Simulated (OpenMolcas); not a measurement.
## Multiconfigurational calculation for In²⁺

In²⁺. Computed at this level: state-averaged CASSCF, active space 1 electron in the shells 5s 5p, basis ANO-R0, X2C scalar Hamiltonian, spin-orbit coupling by RASSI with atomic mean-field integrals (OpenMolcas).

**Input file**
```
&GATEWAY
Coord
1

In 0.0 0.0 0.0
Basis=ANO-R0
Group=XYZ
NoMove
AngMom=0.0 0.0 0.0
AMFI
&SEWARD
&RASSCF
FileOrb=start.orb
Symmetry=1
Spin=2
nActEl=1 0 0
Inactive=14 9
Ras2=1 3
CIRoot=1 1 1
SDav=1
CIMx=300
Iter=120 100
PrWF=0.3
OrbListing=Nothing
MaxOrb=0
Atom
>>> COPY $Project.JobIph JOB001
&RASSCF
FileOrb=start.orb
Symmetry=2
Spin=2
nActEl=1 0 0
Inactive=14 9
Ras2=1 3
CIRoot=3 3 1
SDav=3
CIMx=300
Iter=120 100
PrWF=0.3
OrbListing=Nothing
MaxOrb=0
Atom
>>> COPY $Project.JobIph JOB002
&RASSI
NrOfJobIphs=2 1 3
1
1 2 3
IphNames
JOB001
JOB002
EJob
SpinOrbit
DIPRint=1.0
SOCoupling=1000.0
Subsets=2
MEES
Property=10
'ANGMOM' 1 'ANGMOM' 2 'ANGMOM' 3 'MLTPL  1' 1 'MLTPL  1' 2 'MLTPL  1' 3
'AMFI' 1 'AMFI' 2 'AMFI' 3 'MLTPL  2' 6
SOProperty=3
'ANGMOM' 1 'ANGMOM' 2 'ANGMOM' 3
```

The file start.orb holds starting orbitals from an earlier step. A driver script formed the levels outside the program, from RASSI's spin-orbit matrix and the active-space energies, averaged over the components of each term or state.

Hardware: 1 CPU thread, shared host.

Launched with:
```bash
OMP_NUM_THREADS=1 MOLCAS_MEM=2252 MOLCAS_PROJECT=a pymolcas a.inp > a.log  # once for each step of the input, in one work folder
```

**Log (extracts)**
```
--- SEWARD ---
Basis set label: IN.ANO-R...5S4P2D.

      Electronic valence basis set:
      ------------------
      Associated Effective Charge  49.000000 au
      Associated Actual Charge     49.000000 au
      Nuclear Model: Finite nucleus - Gaussian distribution
        Gaussian exponent, Xi/bohr**(-2):  1.95486E+08

      Shell  nPrim  nBasis  Cartesian Spherical Contaminant
         s      23       5        X
         p      18       4        X
         d      12       2                 X
                  Relativistic X2C integrals
                  Atomic mean-field integrals
--- RASSCF ---
Wave function specifications:
      -----------------------------

      Number of closed shell electrons          46
      Number of electrons in active shells       1
      Max number of holes in RAS1 space          0
      Max nr of electrons in RAS3 space          0
      Number of inactive orbitals               23
      Number of active orbitals                  4
      Number of secondary orbitals               0
      Spin quantum number                      0.5
      State symmetry                             1
Orbital specifications:
      -----------------------

      Symmetry species                           1   2
                                                ag  au
      Frozen orbitals                            0   0
      Inactive orbitals                         14   9
      Active orbitals                            1   3
      RAS1 orbitals                              0   0
      RAS2 orbitals                              1   3
      RAS3 orbitals                              0   0
      Secondary orbitals                         0   0
      Deleted orbitals                           0   0
      Number of basis functions                 15  12
      Number of CSFs                             1
      Number of root(s) required                 1
      Iter CI   SX   CI       RASSCF       Energy    max ROT     max BLB   max BLB  Level Ln srch  Step   QN
          iter iter root      energy       change     param      element    value   shift minimum  type update
 Nr of preliminary CI iterations:   1
 ###############################################################################
 ###############################################################################
 ###                                                                         ###
 ###                                                                         ###
 ###    WARNING: Problems in orbital optimization.                           ###
 ###                                                                         ###
 ###                                                                         ###
 ###############################################################################
 ###############################################################################
  Warning: In symmetry  2, orbital p=  10 has diagonal density matrix element D(p,p) close to zero. D(p,p)=  0.000000E+00
  Warning: In symmetry  2, orbital p=  11 has diagonal density matrix element D(p,p) close to zero. D(p,p)=  0.000000E+00
        ...
  Warning: In symmetry  2, orbital p=  10 has diagonal density matrix element D(p,p) close to zero. D(p,p)=  0.000000E+00
  Warning: In symmetry  2, orbital p=  11 has diagonal density matrix element D(p,p) close to zero. D(p,p)=  0.000000E+00
  Warning: In symmetry  2, orbital p=  12 has diagonal density matrix element D(p,p) close to zero. D(p,p)=  0.000000E+00
        4   1    1    1  -877.48516302   -6.37E-12   0.00E+00    7  10 2  3.46E-08   0.00   0.00    SX    NO
      Convergence after  4 iterations
        5   1    1    1  -877.48516302    2.73E-12   0.00E+00    7  10 2  3.46E-08   0.00   0.00    SX    NO
      Natural orbitals and occupation numbers for root  1
      sym 1:   1.000000
      sym 2:   0.000000   0.000000   0.000000
::    RASSCF root number  1 Total energy:  -5877.48516302
--- RASSCF ---
Wave function specifications:
      -----------------------------

      Number of closed shell electrons          46
      Number of electrons in active shells       1
      Max number of holes in RAS1 space          0
      Max nr of electrons in RAS3 space          0
      Number of inactive orbitals               23
      Number of active orbitals                  4
      Number of secondary orbitals               0
      Spin quantum number                      0.5
      State symmetry                             2
Orbital specifications:
      -----------------------

      Symmetry species                           1   2
                                                ag  au
      Frozen orbitals                            0   0
      Inactive orbitals                         14   9
      Active orbitals                            1   3
      RAS1 orbitals                              0   0
      RAS2 orbitals                              1   3
      RAS3 orbitals                              0   0
      Secondary orbitals                         0   0
      Deleted orbitals                           0   0
      Number of basis functions                 15  12
      Number of CSFs                             3
      Number of root(s) required                 3
      Iter CI   SX   CI       RASSCF       Energy    max ROT     max BLB   max BLB  Level Ln srch  Step   QN
          iter iter root      energy       change     param      element    value   shift minimum  type update
 Nr of preliminary CI iterations:   1
 ###############################################################################
 ###############################################################################
 ###                                                                         ###
 ###                                                                         ###
 ###    WARNING: Problems in orbital optimization.                           ###
 ###                                                                         ###
 ###                                                                         ###
 ###############################################################################
 ###############################################################################
  Warning: In symmetry  1, orbital p=  15 has diagonal density matrix element D(p,p) close to zero. D(p,p)=  0.000000E+00
      Total energies have been shifted. Add                -5000.00 au
        ...
 ###############################################################################
 ###############################################################################
  Warning: In symmetry  1, orbital p=  15 has diagonal density matrix element D(p,p) close to zero. D(p,p)=  0.000000E+00
        4   1    1    0  -877.20531923    1.82E-12   0.00E+00    9  15 1  1.48E-08   0.00   0.00    SX    NO
      Convergence after  4 iterations
        5   1    1    0  -877.20531923   -2.73E-12   0.00E+00    9  15 1  1.48E-08   0.00   0.00    SX    NO
      Natural orbitals and occupation numbers for root  1
      sym 1:   0.000000
      sym 2:   1.000000  -0.000000   0.000000
      Natural orbitals and occupation numbers for root  2
      sym 1:   0.000000
      sym 2:   0.000000   0.000000   1.000000
      Natural orbitals and occupation numbers for root  3
      sym 1:   0.000000
      sym 2:   0.000000   1.000000   0.000000
::    RASSCF root number  1 Total energy:  -5877.20531923
::    RASSCF root number  2 Total energy:  -5877.20531923
::    RASSCF root number  3 Total energy:  -5877.20531923
--- RASSI ---
SPIN-FREE ENERGIES:
  (Shifted by EMIN (a.u.) =      -5877.4851630204)

 SF State       Relative EMIN(au)   Rel lowest level(eV)    D:o, cm**(-1)      L_eff

     1             0.0000000000        0.0000000000              0.0000         0.0
     2             0.2798437879        7.6149374015          61418.6122         1.0
     3             0.2798437879        7.6149374015          61418.6122         1.0
     4             0.2798437879        7.6149374015          61418.6122         1.0
     Dipole printing threshold changed to   1.00000000E+00

++ Dipole transition strengths (spin-free states):
   -----------------------------------------------
     for osc. strength at least  1.00000000E+00

  ( Max oscillator strength is only   0.48118544899515375      )
--
Eigenvalues of complex Hamiltonian:
   -----------------------------------
  (Shifted by EMIN (a.u.) =      -5877.4851630204)

 SO State       Relative EMIN(au)   Rel lowest level(eV)    D:o, cm**(-1)     J-value

     1             0.0000000000        0.0000000000              0.0000         0.4
     2             0.0000000000        0.0000000000              0.0000         0.4
     3             0.2727352358        7.4215038436          59858.4653         0.4
     4             0.2727352358        7.4215038436          59858.4653         0.4
     5             0.2833980640        7.7116541805          62198.6856         1.0
     6             0.2833980640        7.7116541805          62198.6856         1.0
     7             0.2833980640        7.7116541805          62198.6856         1.3
     8             0.2833980640        7.7116541805          62198.6856         1.3
Weights of the five most important spin-orbit-free states for each spin-orbit state.

 SO State  Total energy (au)           Spin-free states, spin, and weights
 -------------------------------------------------------------------------------------------------------
    1         0.000000       1 0.5  1.0000    4 0.5  0.0000    3 0.5  0.0000    2 0.5  0.0000
    2         0.000000       1 0.5  1.0000    4 0.5  0.0000    3 0.5  0.0000    2 0.5  0.0000
    3         0.272735       2 0.5  0.3333    3 0.5  0.3333    4 0.5  0.3333    1 0.5  0.0000
    4         0.272735       2 0.5  0.3333    3 0.5  0.3333    4 0.5  0.3333    1 0.5  0.0000
    5         0.283398       4 0.5  0.6667    2 0.5  0.1667    3 0.5  0.1667    1 0.5  0.0000
    6         0.283398       4 0.5  0.6667    2 0.5  0.1667    3 0.5  0.1667    1 0.5  0.0000
    7         0.283398       3 0.5  0.5000    2 0.5  0.5000    4 0.5  0.0000    1 0.5  0.0000
    8         0.283398       3 0.5  0.5000    2 0.5  0.5000    4 0.5  0.0000    1 0.5  0.0000
 -------------------------------------------------------------------------------------------------------
```

**Spin-orbit levels, grouped by J and assigned**

| Configuration | Level | E (cm⁻¹) | LS purity (%) | Landé g |
| --- | --- | --- | --- | --- |
| 5s | ²S₁/₂ | 0 | 100 | 2.002 |
| 5p | ²P°₁/₂ | 59,860 | 100 | 0.666 |
| 5p | ²P°₃/₂ | 62,200 | 100 | 1.334 |

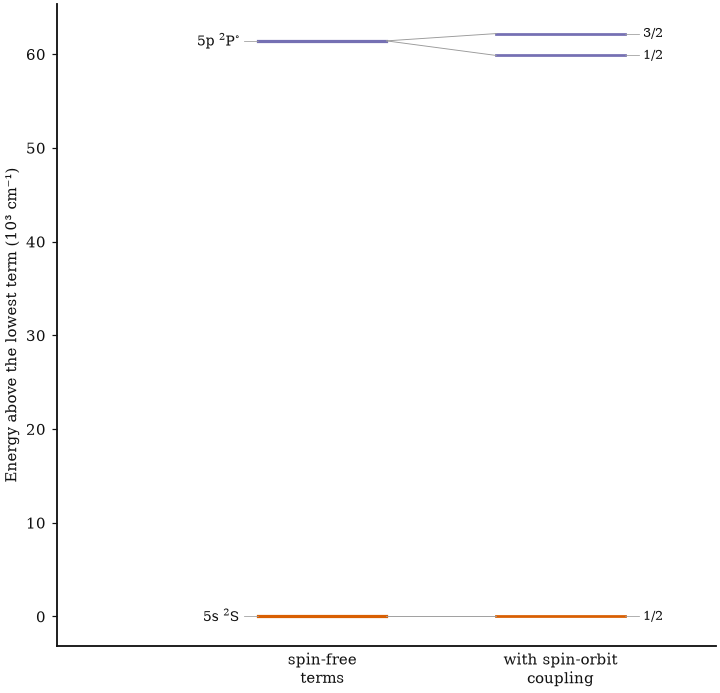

Figure 1. Terms of In²⁺ without and with spin-orbit coupling; numbers at the right are J. 5s ²S (at 0) gives the one level J = 1/2; 5p ²P° (at 61,400 cm⁻¹) splits over 2,340 cm⁻¹ into J = 1/2, 3/2 from the bottom up (normal). The ground level lies 0 below the lowest term.

**Results in brief**

| quantity | value |
| --- | --- |
| outcome | converged |
| lowest level | 5s ²S₁/₂ |
| first excited level | 5p ²P°₁/₂, 59,858 cm⁻¹ (measured: 57,181) |
| energy of the lowest spin-free term | −5877.48516 hartree |
| energy of the lowest spin-orbit level | −5877.48516 hartree |
| largest spread among components of a term | 0.0 cm⁻¹ |
| wall time | 5.4 s |
